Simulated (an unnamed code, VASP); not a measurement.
## Cross-check of AlH3 (AlH3 (R-3c)) between VASP and the unnamed code

Aim: how closely do two programs agree when they are given the same cell, functional and k mesh?

Calculated with the unnamed code; plane waves, with VASP 6.6.1 beside it; single point at PBEsol.

### 1. Set-up

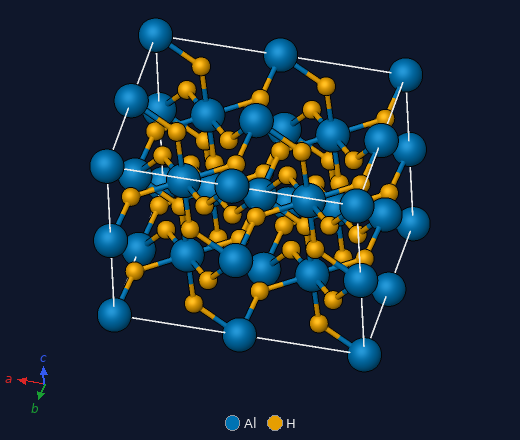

The starting structure, seen from a free direction (aluminium blue, hydrogen orange). Bonds to atoms that aren't drawn are left out. Some periodic images of atoms are drawn too.

The cell holds 64 atoms: 16 Al and 48 H. Cell: a = 9.240 Å, b = 9.240 Å, c = 9.240 Å, α = 55.3°, β = 55.3°, γ = 55.3°. It derives from AlH3 (AlH3 (R-3c)).

### 2. The unnamed code: single point, PBEsol

The unnamed code runs on its default PAW (the set named soft_2) files.

With cell and atoms fixed, the geometry can't cause a difference; cores, projectors, grids and the points listed under the comparison can.

Contents of input.yaml:

```yaml
crystal:
  lattice:
    - [4.2901432066, 2.4769153868, 7.7999577918]
    - [-4.2901432066, 2.4769153868, 7.7999577918]
    - [0.0, -4.9538305792, 7.7999577918]
  atoms:
    - { symbol: Al, position: [0.25, 0.25, 0.25] }
    - { symbol: Al, position: [0.25, 0.25, 0.75] }
    - { symbol: Al, position: [0.25, 0.75, 0.25] }
    - { symbol: Al, position: [0.25, 0.75, 0.75] }
    - { symbol: Al, position: [0.75, 0.25, 0.25] }
    - { symbol: Al, position: [0.75, 0.25, 0.75] }
    - { symbol: Al, position: [0.75, 0.75, 0.25] }
    - { symbol: Al, position: [0.75, 0.75, 0.75] }
    - { symbol: Al, position: [0.0, 0.0, 0.0] }
    - { symbol: Al, position: [0.0, 0.0, 0.5] }
    - { symbol: Al, position: [0.0, 0.5, 0.0] }
    - { symbol: Al, position: [0.0, 0.5, 0.5] }
    - { symbol: Al, position: [0.5, 0.0, 0.0] }
    - { symbol: Al, position: [0.5, 0.0, 0.5] }
    - { symbol: Al, position: [0.5, 0.5, 0.0] }
    - { symbol: Al, position: [0.5, 0.5, 0.5] }
    - { symbol: H, position: [0.2051445167, 0.375, 0.0448554834] }
    - { symbol: H, position: [0.2051445166, 0.375, 0.5448554834] }
    - { symbol: H, position: [0.2051445167, 0.875, 0.0448554834] }
    - { symbol: H, position: [0.2051445167, 0.875, 0.5448554834] }
    - { symbol: H, position: [0.7051445166, 0.375, 0.0448554833] }
    - { symbol: H, position: [0.7051445166, 0.375, 0.5448554833] }
    - { symbol: H, position: [0.7051445167, 0.875, 0.0448554833] }
    - { symbol: H, position: [0.7051445167, 0.875, 0.5448554833] }
    - { symbol: H, position: [0.375, 0.0448554833, 0.2051445166] }
    - { symbol: H, position: [0.375, 0.0448554834, 0.7051445166] }
    - { symbol: H, position: [0.375, 0.5448554834, 0.2051445167] }
    - { symbol: H, position: [0.375, 0.5448554834, 0.7051445166] }
    - { symbol: H, position: [0.875, 0.0448554833, 0.2051445167] }
    - { symbol: H, position: [0.875, 0.0448554833, 0.7051445166] }
    - { symbol: H, position: [0.875, 0.5448554834, 0.2051445167] }
    - { symbol: H, position: [0.875, 0.5448554833, 0.7051445167] }
    - { symbol: H, position: [0.4551445167, 0.2948554833, 0.125] }
    - { symbol: H, position: [0.4551445167, 0.2948554833, 0.625] }
    - { symbol: H, position: [0.4551445167, 0.7948554833, 0.125] }
    - { symbol: H, position: [0.4551445166, 0.7948554834, 0.625] }
    - { symbol: H, position: [0.9551445166, 0.2948554833, 0.125] }
    - { symbol: H, position: [0.9551445167, 0.2948554833, 0.625] }
    - { symbol: H, position: [0.9551445167, 0.7948554833, 0.125] }
    - { symbol: H, position: [0.9551445166, 0.7948554833, 0.625] }
    - { symbol: H, position: [0.125, 0.4551445166, 0.2948554834] }
    - { symbol: H, position: [0.125, 0.4551445166, 0.7948554834] }
    - { symbol: H, position: [0.125, 0.9551445166, 0.2948554834] }
    - { symbol: H, position: [0.125, 0.9551445166, 0.7948554834] }
    - { symbol: H, position: [0.625, 0.4551445166, 0.2948554834] }
    - { symbol: H, position: [0.625, 0.4551445166, 0.7948554833] }
    - { symbol: H, position: [0.625, 0.9551445166, 0.2948554833] }
    - { symbol: H, position: [0.625, 0.9551445166, 0.7948554834] }
    - { symbol: H, position: [0.2948554834, 0.125, 0.4551445166] }
    - { symbol: H, position: [0.2948554833, 0.125, 0.9551445166] }
    - { symbol: H, position: [0.2948554833, 0.625, 0.4551445166] }
    - { symbol: H, position: [0.2948554834, 0.625, 0.9551445166] }
    - { symbol: H, position: [0.7948554833, 0.125, 0.4551445166] }
    - { symbol: H, position: [0.7948554833, 0.125, 0.9551445166] }
    - { symbol: H, position: [0.7948554833, 0.625, 0.4551445166] }
    - { symbol: H, position: [0.7948554833, 0.625, 0.9551445166] }
    - { symbol: H, position: [0.0448554834, 0.2051445166, 0.375] }
    - { symbol: H, position: [0.0448554833, 0.2051445167, 0.875] }
    - { symbol: H, position: [0.0448554834, 0.7051445166, 0.375] }
    - { symbol: H, position: [0.0448554834, 0.7051445166, 0.875] }
    - { symbol: H, position: [0.5448554834, 0.2051445166, 0.375] }
    - { symbol: H, position: [0.5448554834, 0.2051445167, 0.875] }
    - { symbol: H, position: [0.5448554834, 0.7051445166, 0.375] }
    - { symbol: H, position: [0.5448554834, 0.7051445166, 0.875] }
hamiltonian:
  xc: pbesol
  pseudopotentials: { kind: paw }
kpoints:
  mp_grid: { grid: [2, 2, 2] }
scf:
  occupations: { method: gaussian, width: 0.05 }
  n_extra_bands: 20
output:
  forces: true
  stress: true
  eigenvalues: true
```

Command:

```
> dft run input.yaml --threads 16 --pin off --max-ram 36864MiB --backend cpu --events-out ev --progress --plain --runs-dir out
```

Numbers of over 12 decimals in the logs are rounded to 6 here.

Log:

```text
scf.n_extra_bands = 20 over 48 filled bands (N_el = 96.0): the run solves 68 bands
Engine: dft, aarch64-unknown-linux-gnu
Pseudopotentials: kind: paw
Pseudopotential: Al, paw, valence charge 3, recommended cutoff 420 eV (normal), Al.paw
Pseudopotential: H, paw, valence charge 1, recommended cutoff 420 eV (normal), H.paw
Functional definition: PBEsol
  exchange = pbesol_x
  correlation = pbesol_c
Crystal: 64 atoms, lattice volume = 497.309 Å³
Basis set: ecut = 420 eV, 9771 PW (Γ), exchange–correlation on 128×128×128 points (8 copies of the dense FFT grid, shifted against one another)
Bands: 68, of which v1, the nominal top of the filled ones, is band 48 counted from 1 (47 counted from 0)
Symmetry: 96 space group operations
Space group: R-3c (ITA 167), of the structure as read, at distance tolerance 7.9e-5 Å
k-points: 4 of 8
Non-local potential: Al, projectors of the file, l = 0: 2, l = 1: 2, l = 2: 1
Non-local potential: H, projectors of the file, l = 0: 2, l = 1: 1
PAW form: soft (Blöchl's): semilocal exchange-correlation on the pseudo side does not see the compensation charge
PAW frozen core: Al, regenerated for the run's functional, and the local potential with it (the file was generated under x = pbe(κ = 0.804, μ = 0.219515), c = pbe(β = 0.066725))
PAW one-centre angular grid: Al, 110 points (default); XC on 64 Gauss nodes
PAW one-centre angular grid: H, 110 points (default); XC on 64 Gauss nodes
Initial density: superposition of atomic densities (neutral atoms: chi_scale 0, normalization atom), corrected by the library's trained network
Initial wavefunctions: pseudopotential atomic-orbital guess
Functional: x = pbesol(κ = 0.804, μ = 0.123457), c = pbesol(β = 0.046)
SCF iter   1: F=—  HF=-9144.041217 eV  |F-HF|=—  |Δ(HF+E_count)|=         —  Δρ=8.10e-3  dr2=2.06e-1  ethr=1.77e-3  ⟨swp⟩=9.8  Hψ=1534  notcnv=0  defer=2
preconditioner: auto → Resta (q_TF=auto, 2.074 Å⁻¹)  ε∞=4.6  [insulator: Δε(μ)=2.446 eV  Ē_g=8.623 eV  σ=0.050 eV  W_gap=1.00  n_scr=70 (ndim 8)  ℏωp=16.3 eV  f_vac=0.000  D(μ)=0.00/eV (n_scr^D=0)  ε∞_Penn≈4.6]
SCF iter   2: F=—  HF=-9143.995192 eV  |F-HF|=—  |Δ(HF+E_count)|=   4.60e-2  Δρ=4.07e-3  dr2=5.60e-2  ethr=2.15e-4  ⟨swp⟩=1.2  Hψ=318  notcnv=0  defer=13
SCF iter   3: F=—  HF=-9143.981443 eV  |F-HF|=—  |Δ(HF+E_count)|=   1.37e-2  Δρ=3.26e-4  dr2=4.73e-4  ethr=5.83e-5  ⟨swp⟩=2.5  Hψ=411  notcnv=0  defer=13
SCF iter   4: F=—  HF=-9143.981688 eV  |F-HF|=—  |Δ(HF+E_count)|=   2.45e-4  Δρ=9.12e-5  dr2=2.94e-5  ethr=4.93e-7  ⟨swp⟩=2.0  Hψ=407  notcnv=0  defer=13
SCF iter   5: F=—  HF=-9143.981841 eV  |F-HF|=—  |Δ(HF+E_count)|=   1.54e-4  Δρ=8.53e-6  dr2=2.91e-7  ethr=3.06e-8  ⟨swp⟩=2.2  Hψ=409  notcnv=0  defer=13
SCF iter   6: F=-9143.981842 eV  HF=-9143.981842 eV  |F-HF|=4.56e-9  |Δ(HF+E_count)|=   1.95e-7  Δρ=8.71e-7  dr2=3.08e-9  ethr=1.04e-10  ⟨swp⟩=26.0  Hψ=1624  notcnv=0
SCF 1 converged in 6 iterations: F = -9143.981842 eV  dr2 = 3.08e-9
  greatest PAW one-centre occupation: 0.395 electrons in one spin orbital (limit 2), on the Al atom at site 15 (counted from 0), in its partial waves of l = 0
SCF converged after 6 iterations
Free energy (F): -9143.981842 eV
Harris-Foulkes:  -9143.981842 eV  (|F-HF|=4.56e-9)
Internal energy: -9143.981842 eV  (E = F + TS)
E sigma→0 (E₀):  -9143.981842 eV
Fermi energy:    3.032263 eV
--- Per-component energies (eV) ---
  E_band       = -144.998553
  E_kinetic    = 1055.759511
  E_local      = -612.414551  (includes V_loc(G=0)·N_el)
  E_nonlocal   = 226.443545
  E_hartree    = 152.793442
  E_xc         = -1064.047782
  E_vxc        = -1032.496819  (∫ρ·V_xc dr)
  E_paw        = -7299.150754  (= ΣΔE_a)
  E_vpaw       = -87.816096  (= ΣTr[D̂ρ^β])
  E_aug_tail   = -0.061221  (compensation charges beyond the density's cutoff)
  E_ewald      = -1603.610257
  E_core_change = 0.306224  (= ΣΔE_core)
  E_smearing   = -0.000000  (= −TS)
  E_closure    = 0.000000  (closes the sum)
  Σ components = -9143.981842   (vs F -9143.981842, Δ=0.00e0)
--- Forces (eV/Å), atoms counted from 1 ---
  atom   1  Al    -0.00000000     0.00000000     0.00000000
  atom   2  Al    -0.00000000     0.00000000    -0.00000000
  atom   3  Al     0.00000000     0.00000000    -0.00000000
  atom   4  Al     0.00000000     0.00000000    -0.00000000
  atom   5  Al    -0.00000000    -0.00000000     0.00000000
  atom   6  Al     0.00000000    -0.00000000    -0.00000000
  atom   7  Al    -0.00000000    -0.00000000    -0.00000000
  atom   8  Al    -0.00000000    -0.00000000    -0.00000000
  atom   9  Al    -0.00000000     0.00000000     0.00000000
  atom  10  Al     0.00000000     0.00000000     0.00000000
  atom  11  Al    -0.00000000    -0.00000000    -0.00000000
  atom  12  Al    -0.00000000    -0.00000000    -0.00000000
  atom  13  Al     0.00000000    -0.00000000     0.00000000
  atom  14  Al     0.00000000     0.00000000     0.00000000
  atom  15  Al     0.00000000     0.00000000    -0.00000000
  atom  16  Al    -0.00000000     0.00000000    -0.00000000
  atom  17  H     -0.00072900    -0.00126267     0.00000000
  atom  18  H     -0.00072900    -0.00126267     0.00000000
  atom  19  H     -0.00072900    -0.00126267     0.00000000
  atom  20  H     -0.00072900    -0.00126267     0.00000000
  atom  21  H     -0.00072900    -0.00126267     0.00000000
  atom  22  H     -0.00072900    -0.00126267     0.00000000
  atom  23  H     -0.00072900    -0.00126267     0.00000000
  atom  24  H     -0.00072900    -0.00126267     0.00000000
[...]
atom  57  H      0.00145800    -0.00000000     0.00000000
  atom  58  H      0.00145800    -0.00000000     0.00000000
  atom  59  H      0.00145800    -0.00000000     0.00000000
  atom  60  H      0.00145800    -0.00000000     0.00000000
  atom  61  H      0.00145800    -0.00000000     0.00000000
  atom  62  H      0.00145800    -0.00000000     0.00000000
  atom  63  H      0.00145800    -0.00000000     0.00000000
  atom  64  H      0.00145800    -0.00000000     0.00000000
  max |Σ_I F_I| component: 5.64e-18 eV/Å
--- Stress (GPa, compression-positive) ---
        1.081665       0.000000      -0.000000
        0.000000       1.081665       0.000000
       -0.000000       0.000000       1.356982
  P = ⅓ Tr σ = 1.1734 GPa (11.734 kbar)
--- Band table (eV) ---
  k-point 0: bands = [... 44 lower, 1.3056, 1.3056, 1.5998, 1.5998, 4.2844, 5.5717, 5.5717, 5.5717, ... 16 higher]
  k-point 1: bands = [... 44 lower, 1.6413, 1.6413, 1.6486, 1.6486, 5.1626, 5.1626, 6.6593, 6.6593, ... 16 higher]
  k-point 2: bands = [... 44 lower, 1.5058, 1.5058, 1.7783, 1.7783, 6.2969, 6.2969, 6.3415, 6.3415, ... 16 higher]
  k-point 3: bands = [... 44 lower, 1.3745, 1.3745, 1.3745, 1.3745, 5.9881, 5.9881, 5.9881, 5.9881, ... 16 higher]
```

It took 1.7 s on 16 threads of Arm Neoverse N1, shared host; peak memory 1.2 GiB.

The run ends at a pressure of 1.17 GPa, with forces up to 0.0015 eV/Å.

### 3. VASP: single point, PBEsol

The same cell, functional, mesh and smearing now go to VASP, with its own data sets and cutoff.

Lines of VASP's logs that name or quote its potential files are left out.

Contents of INCAR:

```
SYSTEM = AlH3
PREC = Normal
ENCUT = 300
EDIFF = 1E-05
NELM = 120
ISMEAR = 0
SIGMA = 0.05
LREAL = Auto
ALGO = Fast
GGA = PS
LORBIT = 11
LWAVE = .FALSE.
LCHARG = .FALSE.
NCORE = 4
```

Contents of POSCAR:

```
AlH3
1.0
    4.2901432066      2.4769153868      7.7999577918
   -4.2901432066      2.4769153868      7.7999577918
    0.0000000000     -4.9538305792      7.7999577918
Al H
16 48
Direct
    0.2500000000      0.2500000000      0.2500000000
    0.2500000000      0.2500000000      0.7500000000
    0.2500000000      0.7500000000      0.2500000000
    0.2500000000      0.7500000000      0.7500000000
    0.7500000000      0.2500000000      0.2500000000
    0.7500000000      0.2500000000      0.7500000000
    0.7500000000      0.7500000000      0.2500000000
    0.7500000000      0.7500000000      0.7500000000
    0.0000000000      0.0000000000      0.0000000000
    0.0000000000      0.0000000000      0.5000000000
    0.0000000000      0.5000000000      0.0000000000
    0.0000000000      0.5000000000      0.5000000000
    0.5000000000      0.0000000000      0.0000000000
    0.5000000000      0.0000000000      0.5000000000
    0.5000000000      0.5000000000      0.0000000000
    0.5000000000      0.5000000000      0.5000000000
    0.2051445167      0.3750000000      0.0448554834
    0.2051445166      0.3750000000      0.5448554834
    0.2051445167      0.8750000000      0.0448554834
    0.2051445167      0.8750000000      0.5448554834
    0.7051445166      0.3750000000      0.0448554833
    0.7051445166      0.3750000000      0.5448554833
    0.7051445167      0.8750000000      0.0448554833
    0.7051445167      0.8750000000      0.5448554833
    0.3750000000      0.0448554833      0.2051445166
    0.3750000000      0.0448554834      0.7051445166
    0.3750000000      0.5448554834      0.2051445167
    0.3750000000      0.5448554834      0.7051445166
    0.8750000000      0.0448554833      0.2051445167
    0.8750000000      0.0448554833      0.7051445166
    0.8750000000      0.5448554834      0.2051445167
    0.8750000000      0.5448554833      0.7051445167
    0.4551445167      0.2948554833      0.1250000000
    0.4551445167      0.2948554833      0.6250000000
    0.4551445167      0.7948554833      0.1250000000
    0.4551445166      0.7948554834      0.6250000000
    0.9551445166      0.2948554833      0.1250000000
    0.9551445167      0.2948554833      0.6250000000
    0.9551445167      0.7948554833      0.1250000000
    0.9551445166      0.7948554833      0.6250000000
    0.1250000000      0.4551445166      0.2948554834
    0.1250000000      0.4551445166      0.7948554834
    0.1250000000      0.9551445166      0.2948554834
    0.1250000000      0.9551445166      0.7948554834
    0.6250000000      0.4551445166      0.2948554834
    0.6250000000      0.4551445166      0.7948554833
    0.6250000000      0.9551445166      0.2948554833
    0.6250000000      0.9551445166      0.7948554834
    0.2948554834      0.1250000000      0.4551445166
    0.2948554833      0.1250000000      0.9551445166
    0.2948554833      0.6250000000      0.4551445166
    0.2948554834      0.6250000000      0.9551445166
    0.7948554833      0.1250000000      0.4551445166
    0.7948554833      0.1250000000      0.9551445166
    0.7948554833      0.6250000000      0.4551445166
    0.7948554833      0.6250000000      0.9551445166
    0.0448554834      0.2051445166      0.3750000000
    0.0448554833      0.2051445167      0.8750000000
    0.0448554834      0.7051445166      0.3750000000
    0.0448554834      0.7051445166      0.8750000000
    0.5448554834      0.2051445166      0.3750000000
    0.5448554834      0.2051445167      0.8750000000
    0.5448554834      0.7051445166      0.3750000000
    0.5448554834      0.7051445166      0.8750000000
```

Contents of KPOINTS:

```
Automatic mesh
0
Gamma
2 2 2
0 0 0
```

The projector-augmented-wave data sets are Al and H (PBE family, release 64).

Command:

```
> mpirun -np 4 vasp_std
```

Log:

```text
[banner, memory and clock lines left out]
running    4 mpi-ranks, on    1 nodes
[...]
|                                                                             |
|               ----> ADVICE to this user running VASP <----                  |
|                                                                             |
|     You enforced a specific xc type in the INCAR file but a different       |
|     [... a line on the potential file left out ...]
|     I HOPE YOU KNOW WHAT YOU ARE DOING!                                     |
|                                                                             |

 LDA part: xc-table for (Slater+PW92), standard interpolation
 POSCAR, INCAR and KPOINTS ok, starting setup
[...]
entering main loop
       N       E                     dE             d eps       ncg     rms          rms(c)
DAV:   1     0.216068110374E+02    0.21607E+02   -0.25485E+04   648   0.625E+02
DAV:   2    -0.219239312422E+03   -0.24085E+03   -0.22951E+03   789   0.124E+02
DAV:   3    -0.232047539652E+03   -0.12808E+02   -0.12740E+02   808   0.291E+01
DAV:   4    -0.232160486460E+03   -0.11295E+00   -0.11290E+00   784   0.310E+00
[...]
RMM:  11    -0.222944824564E+03   -0.18896E-04   -0.88197E-04   773   0.976E-02    0.311E-02
RMM:  12    -0.222944832521E+03   -0.79572E-05   -0.13127E-04   810   0.366E-02    0.464E-02
RMM:  13    -0.222944832815E+03   -0.29435E-06   -0.21691E-05   564   0.155E-02
   1 F= -.22294483E+03 E0= -.22294483E+03  d E =-.797237E-15
```

Hardware: 4 MPI ranks of Intel Xeon Platinum 8488C (Sapphire Rapids), shared host.

From OUTCAR (step 3):

```text
  Total       -3.7154270     -3.7154270     -2.8689206     -0.0000000     -0.0000000     -0.0000000
  in kB      -11.9699646    -11.9699645     -9.2427810     -0.0000000     -0.0000001     -0.0000000
  external PRESSURE =     -11.0609034 kB  Pullay stress =       0.0000000 kB

 POSITION                                       TOTAL-FORCE (eV/Angst)
 -----------------------------------------------------------------------------------
      0.00000      0.00000      5.84997         0.000000     -0.000000      0.000000
      0.00000     -2.47692      9.74995         0.000000     -0.000000      0.000000
     -2.14507      1.23846      9.74995         0.000000     -0.000000      0.000000
     -2.14507     -1.23846     13.64993         0.000000     -0.000000      0.000000
      2.14507      1.23846      9.74995         0.000000     -0.000000      0.000000
      2.14507     -1.23846     13.64993         0.000000     -0.000000      0.000000
      0.00000      2.47692     13.64993         0.000000     -0.000000      0.000000
      0.00000      0.00000     17.54991         0.000000     -0.000000      0.000000
      0.00000      0.00000      0.00000         0.000000     -0.000000      0.000000
      0.00000     -2.47692      3.89998         0.000000     -0.000000      0.000000
     -2.14507      1.23846      3.89998         0.000000     -0.000000      0.000000
     -2.14507     -1.23846      7.79996         0.000000     -0.000000      0.000000
      2.14507      1.23846      3.89998         0.000000     -0.000000      0.000000
      2.14507     -1.23846      7.79996         0.000000     -0.000000      0.000000
[...]
-----------------------------------------------------------------------------------
    total drift:                               -0.000000      0.000000      0.000000

  FREE ENERGIE OF THE ION-ELECTRON SYSTEM (eV)
  ---------------------------------------------------
  free  energy   TOTEN  =      -222.9448328155 eV

  energy  without entropy=     -222.9448328155  energy(sigma->0) =     -222.94483282

[... 1 further part left out ...]
```

The run ends at a pressure of -1.11 GPa, with forces up to 0.015 eV/Å.

### 4. Side by side

Known differences besides the PAW data sets themselves: the cutoff is 420 eV in the unnamed code and 300 eV in VASP (PREC = Normal, projectors in real space); the unnamed code makes its cores anew for this functional, VASP keeps those of its PBE data sets; VASP leaves aspherical gradient terms in its spheres out (LASPH is not set), the unnamed code keeps them. Total energies have different zeros and are not compared.

Compared:

| quantity | unnamed code | VASP | difference |
| --- | --- | --- | --- |
| pressure (GPa) | 1.17 | -1.11 | +2.28 |
| gap on the k mesh (eV) | 2.506 | 2.488 | +0.018 |

At this near-relaxed geometry the largest component of a force difference is 17 meV/Å. The unnamed code's pressure holds a Pulay correction of 0.21 GPa; VASP's holds none.

### 5. Looking for the cause

The difference is large enough to ask for its cause, so further runs change the set-up of one program at a time, as the table lists.

| run | difference in pressure (GPa) |
| --- | --- |
| as above | 2.3 |
| cores kept as stored, as VASP does, whose cores stay as stored | 2.3 |
| unnamed code's larger PAW set (cutoff 1050 eV) | 2.2 |
| norm-conserving potentials (cutoff 980 eV) | 2.3 |

Wall times of the further runs, in the table's order: the unnamed code 2.1 s, the unnamed code 15 s and the unnamed code 5.1 s, on 16 threads of Arm Neoverse N1, shared host.

### 6. Outcome

```
difference in pressure (single point, PBEsol)  : 2.3 GPa
r.m.s. force difference (single point, PBEsol) : 8.4 meV/Å
```

The difference in pressure is 2.3 GPa (single point, PBEsol), beyond the 1 GPa picked in this series as the mark of a large difference. For single point, PBEsol: no further run halves the difference in pressure; only the unnamed code's side was varied, and the unnamed code's runs with other potentials lie closer to each other than to VASP, which for this quantity points to VASP's side; this was not tested here. Differences of this kind measure data sets and numerical settings, not the functional's error against experiment.

[Lines on the potential files, build, host, timing and source positions are cut from VASP's logs without a mark.]

[Logs are printed without paths, hosts, clocks, repeated set-up lines and the standing remarks that a program may print on its own settings, such as how far it seeks lower states.]

[Hosts, paths, dates, database ids (printed as entryN), source tags and the programs' standing remarks are cut or masked in the printed files.]
